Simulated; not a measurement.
**Geometry relaxation of CuMo12Te23 (charge +1) (part 1 of 4)**

CuMo12Te23 (defect cell, 36 atoms in the cell, total charge +1), computed with DFT PBE+D3(BJ), scalar-relativistic, plane waves, PAW, spin-polarised.

The structure derives from a Materials Project entry. It belongs to a series of runs on one base structure; here: Cu on a Te site (h), charge +1, atoms relaxed at the host's cell, started again with a moment of 2 μB.

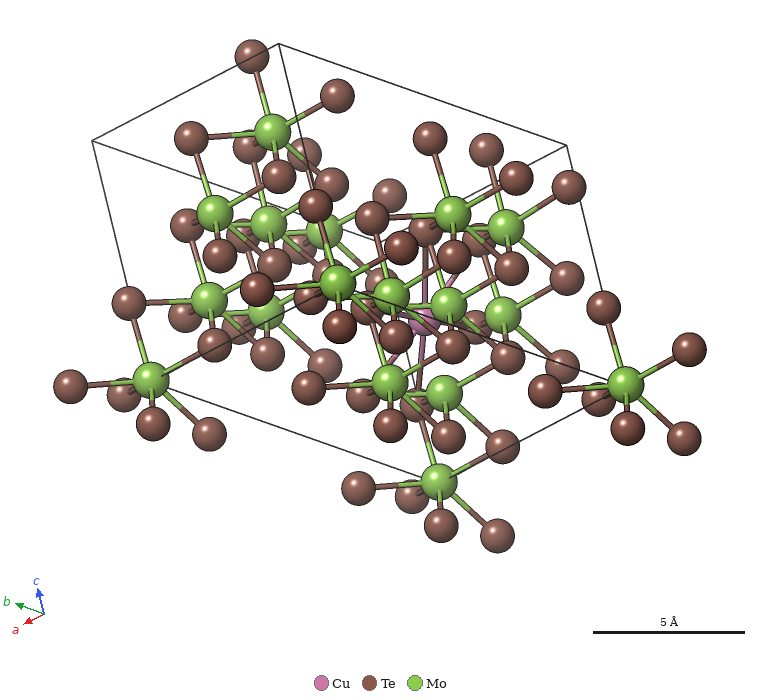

The structure as given in the input (ball-and-stick view of the cell of the calculation, seen at an oblique angle; bonded neighbours outside the cell are drawn too). An atom can appear more than once, as a periodic image.

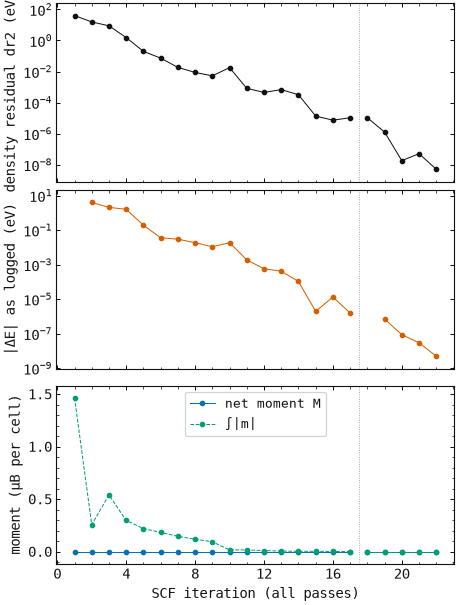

Convergence of the self-consistent field: density residual dr2, size of the energy change and magnetic moment against the SCF iteration. The dotted lines part the SCF passes of the relaxation: geometry steps, rejected trials and re-solves on a re-selected basis. The passes take 17 and 5 iterations. The net moment stays at 0.0 μB per cell, and ∫|m| falls to zero.

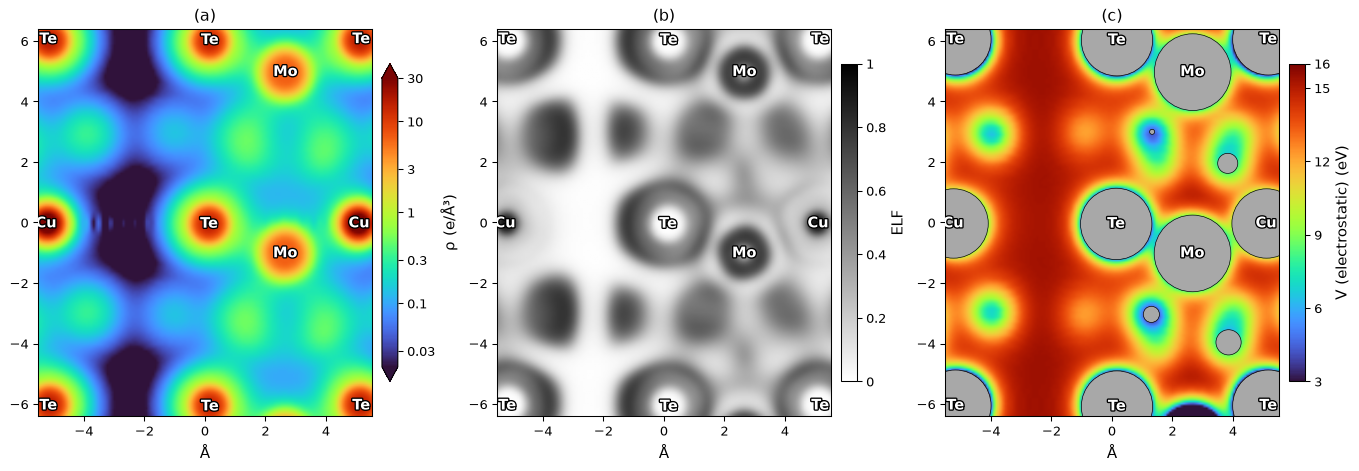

(a) valence electron density; (b) ELF; (c) electrostatic potential (local pseudopotential plus Hartree) felt by an electron on the (101) plane of the calculation cell. Grey discs, where drawn, cover atomic cores. Te–Mo (2.71 Å): ρ is about 0.46 e/Å³ halfway; the ELF is about 0.55 at the midpoint. Te–Mo (2.73 Å): ρ is about 0.45 e/Å³ halfway; the ELF is about 0.60 at the midpoint. The density dies away to nearly zero in the voids. The strong features right at Cu and Mo lie inside the PAW spheres (semicore, d or f shells) and say nothing about bonding. Outside the cores the potential energy rises away from the atoms and is highest about 2.7 Å from the nearest atoms; outside the discs it spans about 11 eV, and its zero is arbitrary. In a PAW calculation such maps are meaningful between the atoms, not at the nuclei.

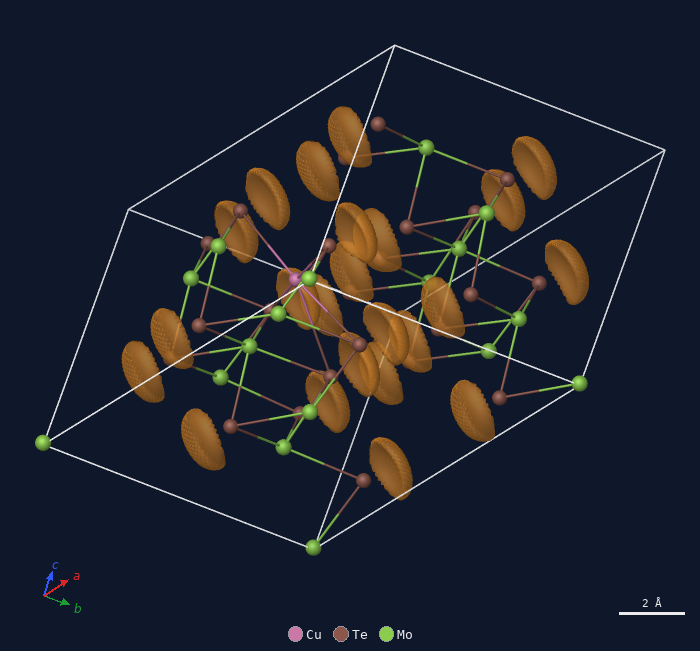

Isosurface of the ELF at 0.7 (orange), seen at an oblique angle. Core shells and regions of very low density are left out. Sticks mark near contacts. The outline is the calculation cell. Profiles from the grid: Te–Mo (2.70 Å): the ELF is about 0.55 at the midpoint. Cu–Te (3.41 Å): the ELF peaks at about 0.55 in the valence shell of Te, 1.3 Å from its nucleus, and drops to about 0.15 between the two atoms.

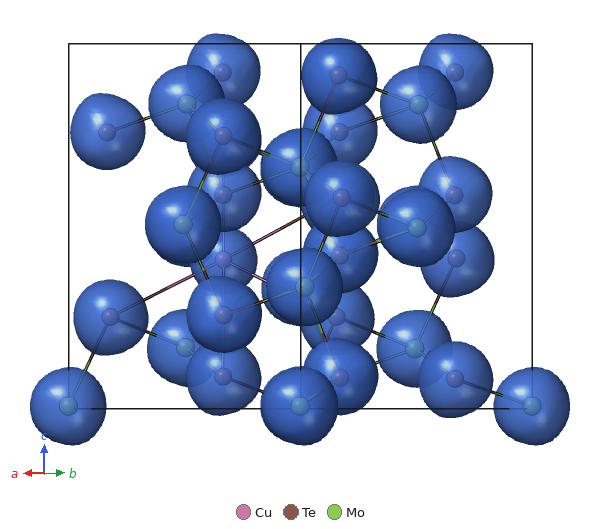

Isosurface of the valence electron density at 0.6 e/Å³ (blue), seen along [110]. Sticks mark near contacts. The outline is the calculation cell. At this value the density breaks into separate islands; it holds about 75 % of the electrons treated as valence (semicore included). It is pinched off along the Te–Mo (2.70 Å), Cu–Te (3.41 Å) and Te–Mo (2.74 Å) contacts. On the grid the lowest density along these lines, outside the cores, is 0.46 e/Å³ (Te–Mo, 2.70 Å), 0.12 e/Å³ (Cu–Te, 3.41 Å) and 0.43 e/Å³ (Te–Mo, 2.74 Å).

These pictures come from the run below.

**Input file**
```yaml
crystal:
  lattice:
    - [-6.9904608496, 0.0, -7.6244023615]
    - [3.4952304248, 6.0539166799, -7.6244023615]
    - [3.4952304248, -6.0539166799, -7.6244023615]
  atoms:
    - { symbol: Cu, position: [0.5741318712, 0.2411965238, 0.408103479], spin: 2.0 }
    - { symbol: Te, position: [0.2480550404, 0.9148652048, 0.0815193171] }
    - { symbol: Te, position: [0.4182891923, 0.084711115, 0.7392540454] }
    - { symbol: Te, position: [0.9057504737, 0.0850622053, 0.2513619247] }
    - { symbol: Te, position: [0.4179719488, 0.5725487242, 0.2517678552] }
    - { symbol: Te, position: [0.0798080056, 0.2451029091, 0.9083650712] }
    - { symbol: Te, position: [0.7431523207, 0.9209695396, 0.5776777013] }
    - { symbol: Te, position: [0.5783479463, 0.7416732516, 0.9133448538] }
    - { symbol: Te, position: [0.2541792611, 0.4109624436, 0.5765725731] }
    - { symbol: Te, position: [0.0748791766, 0.7466353778, 0.4118594685] }
    - { symbol: Te, position: [0.7441859536, 0.4098505512, 0.0876156807] }
    - { symbol: Te, position: [0.9141962685, 0.5808905438, 0.7476348977] }
    - { symbol: Te, position: [0.7526804424, 0.4194927251, 0.5861037566] }
    - { symbol: Te, position: [0.4182190014, 0.0850902733, 0.2518919895] }
    - { symbol: Te, position: [0.5863002153, 0.2502510185, 0.9210156383] }
    - { symbol: Te, position: [0.0874038346, 0.2531031126, 0.416986057] }
    - { symbol: Te, position: [0.5835311044, 0.7541761759, 0.4198118829] }
    - { symbol: Te, position: [0.2512493277, 0.4181165152, 0.0882308365] }
    - { symbol: Te, position: [0.9245200052, 0.0898847505, 0.7570090971] }
    - { symbol: Te, position: [0.7512140038, 0.9216198855, 0.0848098116] }
    - { symbol: Te, position: [0.4231860994, 0.590301317, 0.75795705] }
    - { symbol: Te, position: [0.2547877042, 0.9180464022, 0.5847965246] }
    - { symbol: Te, position: [0.9235753278, 0.5913147707, 0.2565564596] }
    - { symbol: Te, position: [0.0880311475, 0.7547110679, 0.9214962079] }
    - { symbol: Mo, position: [0.0016215114, 0.4951018797, 0.504890938] }
    - { symbol: Mo, position: [0.6621304458, 0.1650722312, 0.1678388675] }
    - { symbol: Mo, position: [0.828302952, 0.3381872565, 0.8350394649] }
    - { symbol: Mo, position: [0.3341495144, 0.3290458045, 0.3317581437] }
    - { symbol: Mo, position: [0.8246271667, 0.8420226497, 0.3333782197] }
    - { symbol: Mo, position: [0.4998488501, 0.4914317954, 0.0087410144] }
    - { symbol: Mo, position: [0.175282881, 0.1666516831, 0.6580774275] }
    - { symbol: Mo, position: [-0.000669214, -0.0023585584, 0.0070396355] }
    - { symbol: Mo, position: [0.6714869867, 0.6684123339, 0.6617891763] }
    - { symbol: Mo, position: [0.4982927219, 0.0009719689, 0.4957333597] }
    - { symbol: Mo, position: [0.1736371511, 0.6661326555, 0.1644100779] }
    - { symbol: Mo, position: [0.3309093008, 0.8403444274, 0.8328298937] }
  host:
    lattice:
      - [3.4952304248, 0.0, 0.0]
      - [-1.7476152124, 3.0269583399, 0.0]
      - [0.0, 0.0, 7.6244023615]
    atoms:
      - { symbol: Te, position: [0.3333333333, 0.6666666667, 0.7614150794] }
      - { symbol: Te, position: [0.3333333333, 0.6666666667, 0.2385849206] }
      - { symbol: Mo, position: [0.0, 0.0, 0.0] }
total_charge: 1
basis:
  ecutwfc: 420
  xc_grid: 2
kpoints:
  mp_grid: { grid: [2, 2, 2], shift: [0.5, 0.5, 0.5] }
hamiltonian:
  xc: pbe
  dispersion: d3bj
scf:
  occupations: { method: gaussian, width: 0.01 }
output:
  forces: true
  stress: false
  eigenvalues: true
  populations: true
  charged_corrections:
    defect_position: [0.57952831, 0.24619497, 0.41286164]
    epsilon: [[19.8801, 0.0, 0.0], [0.0, 19.8801, 0.0], [0.0, 0.0, 6.5735]]
  write_density: true
  write_potential: true
  elf: true
  volumetric_format: npy
magnetization:
  spin_polarized: true
relax:
  adjacent_minimum: "off"
  f_tol: 0.025
  max_steps: 45
```

Launched with:
```bash
dft run input.yaml --threads 4 --pin off --max-ram 10240MiB --backend cpu --events-out ev --progress --plain --runs-dir out
```

**Output**
```
Engine: dft, x86_64-unknown-linux-gnu
Pseudopotentials: kind: paw
Pseudopotential: Cu, paw, valence charge 19, recommended cutoff 420 eV (normal), Cu.paw
Pseudopotential: Te, paw, valence charge 16, recommended cutoff 420 eV (normal), Te.paw
Pseudopotential: Mo, paw, valence charge 14, recommended cutoff 420 eV (normal), Mo.paw
Functional definition: PBE
  parameter kappa = 0.804
  parameter beta = 0.06672455060314922
  exchange = pbe_x(kappa = kappa, mu = beta*pi^2/3)
  correlation = pbe_c(beta = beta)
Crystal: 36 atoms, lattice volume = 967.987 Å³
Basis set: ecut = 420 eV, 18919 PW (Γ), exchange–correlation on 144×144×144 points (8 copies of the dense FFT grid, shifted against one another)
Bands: 334, of which v1, the nominal top of the filled ones, is band 277 counted from 1 (276 counted from 0)
Symmetry: 1 space group operations
Space group: P1 (ITA 1), of the structure as read, at distance tolerance 9.9e-5 Å
Magnetic group: BNS 1.1 (UNI 1), of the structure as read, at distance tolerance 9.9e-5 Å
k-points: 4 of 8 (time reversal used)
Non-local potential: Cu, projectors of the file, l = 0: 3, l = 1: 2, l = 2: 3, l = 3: 1
Non-local potential: Te, projectors of the file, l = 0: 2, l = 1: 2, l = 2: 2, l = 3: 2
Non-local potential: Mo, projectors of the file, l = 0: 3, l = 1: 2, l = 2: 2, l = 3: 1
PAW form: soft (Blöchl's): semilocal exchange-correlation on the pseudo side does not see the compensation charge
PAW one-centre angular grid: Cu, 590 points (default); XC on 64 Gauss nodes
PAW one-centre angular grid: Te, 590 points (default); XC on 64 Gauss nodes
PAW one-centre angular grid: Mo, 590 points (default); XC on 64 Gauss nodes
Initial density: superposition of atomic densities (chi_scale 0.1, normalization cell)
Starting moments: Σ|m| = 2 μB on 1 of 36 sites
Initial wavefunctions: pseudopotential atomic-orbital guess
Functional: x = pbe(κ = 0.804, μ = 0.2195149727645171), c = pbe(β = 0.06672455060314922)
```

The PBE+D3(BJ) relaxation behind this (36 atoms in its input) took 3.1 min (wall time) on 4 threads of Intel Xeon 6975P-C (Granite Rapids), with a peak memory of 6.2 GiB. The machine was shared with other jobs. The program was a development build.
